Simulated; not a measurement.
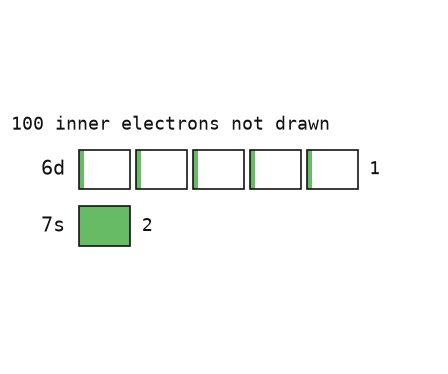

Fig. 1: The outer shells as the input fills them: a box for each of the 2l + 1 orbitals, shaded by the share of the shell that is filled, with the electron count at the right.

**Atomic calculation, with input and output: Rf⁺**

System: the Rf⁺ ion in the configuration [Rn] 5f14 6d1 7s2 (6d3/2: 1).
Method: Dirac Kohn-Sham, BLYP, spin-unpolarised, spherical densities, point nucleus (the in-house radial solver).

### The input
```
Z 104
configuration [Rn] 5f14 6d1 7s2
relativity Dirac
functional b88,lyp
spin unpolarised
j_filling energy
nucleus point
c 137.035999084
```

Energies in input and log are in hartree, lengths in bohr.

Hardware: 1 CPU thread, shared host.

Launched within a batch (the task file carries these settings):
```bash
python <driver script> task.json out
```

### Output
```
1s1/2   1   2.0000       -5799.22219007
2s1/2   1   2.0000       -1137.92830055
2p1/2   1   2.0000       -1100.35882727
2p3/2   1   4.0000        -835.31880667
3s1/2   1   2.0000        -298.16809081
3p1/2   1   2.0000        -281.32201957
3p3/2   1   4.0000        -218.30787613
3d3/2   1   4.0000        -193.43249909
3d5/2   1   6.0000        -181.76679051
4s1/2   1   2.0000         -81.43455087
4p1/2   1   2.0000         -73.62828617
4p3/2   1   4.0000         -56.22248978
4d3/2   1   4.0000         -44.40921524
4d5/2   1   6.0000         -41.40863509
4f5/2   1   6.0000         -25.84422859
4f7/2   1   8.0000         -24.99167030
5s1/2   1   2.0000         -19.50357576
5p1/2   1   2.0000         -16.22264913
5p3/2   1   4.0000         -11.55291886
5d3/2   1   4.0000          -6.88146839
5d5/2   1   6.0000          -6.20219078
5f5/2   1   6.0000          -0.97646767
5f7/2   1   8.0000          -0.86684627
6s1/2   1   2.0000          -3.12206455
6p1/2   1   2.0000          -2.10838853
6p3/2   1   4.0000          -1.35336120
6d3/2   1   1.0000          -0.36066139
6d5/2   1   0.0000          -0.32074666
7s1/2   1   2.0000          -0.45373976
Etot -38780.37225664718
Ekin 52047.76962570932
Encl -104345.19424215869
Eh 14125.314031717757
Exc -608.2616719155677
err 1.743034735590525e-08
it 15
```

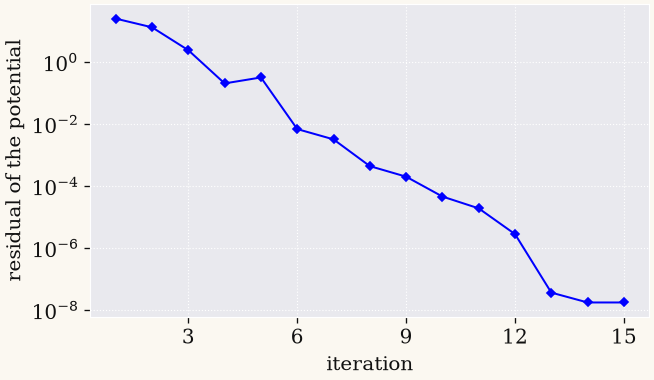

Fig. 2: Convergence: residual of the potential against the iteration. The residual falls almost steadily, with no more than small rises or pauses. It goes from 25 to 1.7×10⁻⁸ in 15 steps.

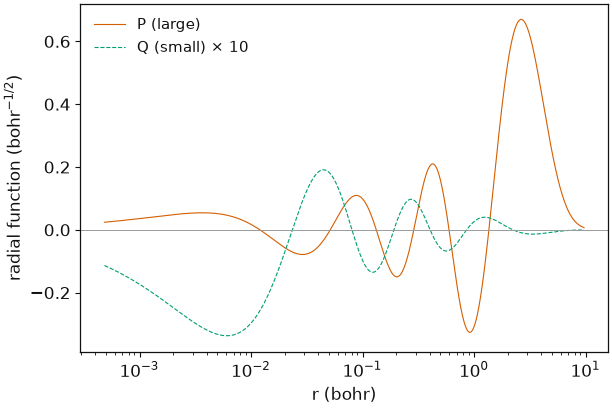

Fig. 3: The large and small radial components of the 7s1/2 spinor. The spinor has κ = −1: the large component has l = 0 and 6 radial nodes (r = 0.0120, 0.0514, 0.133, 0.288, 0.597 and 1.36 bohr), the small one has l = 1. The small component carries 0.0065 % of the norm; ⟨r⟩ = 3.04 bohr and the eigenvalue is −12.3 eV.

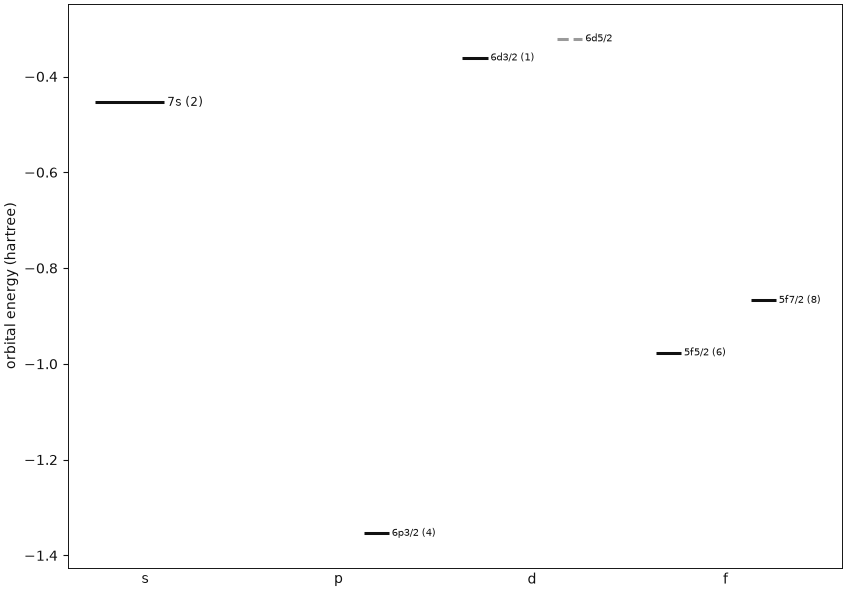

Fig. 4: The outer levels are drawn by angular momentum (occupations in brackets, the lower j at the left of each column, empty levels dashed). The highest occupied level is 6d3/2 at −0.361 hartree. From the top down the occupied levels run 6d3/2 (−0.361 hartree), 7s (−0.454 hartree), 5f7/2 (−0.867 hartree), 5f5/2 (−0.976 hartree), 6p3/2 (−1.35 hartree). The lowest empty level drawn is 6d5/2 at −0.321 hartree. Spin-orbit splittings: 6d 0.0399 hartree, 5f 0.110 hartree.

### Summary

```
                       quantity                 value
                        outcome             converged
                   total energy   −38780.3723 hartree
                 kinetic energy    52047.7696 hartree
        electron–nucleus energy  −104345.1942 hartree
                 Hartree energy    14125.3140 hartree
    exchange–correlation energy   −608.261672 hartree
radius at density 0.001 e/bohr³             4.56 bohr
                 SCF iterations                    15
```

The run behind this took 0.31 s of wall time on one thread (processor not recorded).
